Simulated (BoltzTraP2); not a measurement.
# SnO: Seebeck coefficient across the gap

SnO (space group Pmn2₁, No. 31), with a = 3.318 Å, b = 5.716 Å and c = 3.875 Å. Bands from the unnamed code with PBEsol, interpolated and summed by BoltzTraP2 with a constant relaxation time.

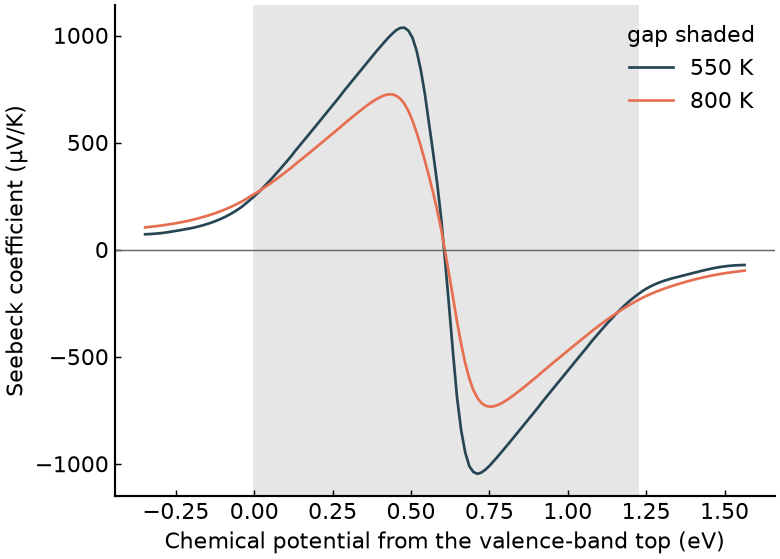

At 550 K S reaches 1037 µV/K on the hole side of the gap and −1046 µV/K on the electron side. It passes through zero at 0.61 eV, where the parts of holes and electrons cancel, close to the middle of the gap. The rule of Goldsmid and Sharp, E_g ≈ 2e|S|T at the largest |S|, gives 1.15 eV; the gap of these bands is 1.23 eV. PBEsol tends to make gaps too small, and the peaks with them. Spin–orbit coupling is left out; it would split the bands at the edges, which can change the curves for holes most. The run says nothing on whether this crystal structure is the stable one.

Unless a measurement is named, the values are calculated.

Wall times in the study that this comes from, which may hold more runs than are used here (PBEsol, SnO, 4 atoms), all on 2 threads of Intel Xeon Platinum 8488C (Sapphire Rapids), shared host:

| program | run | k-mesh | cutoff | dense mesh | wall time |
| --- | --- | --- | --- | --- | --- |
| unnamed code | cell relaxation | 8×6×8 | 420 eV | – | 67 s |
| unnamed code | SCF, dense-mesh levels and bands, from a saved state | 8×6×8 | 420 eV | 16×10×14 | 30 s |
| BoltzTraP2 | BoltzTraP2 interpolation and integration | – | – | 16×10×14 | 5.5 s |
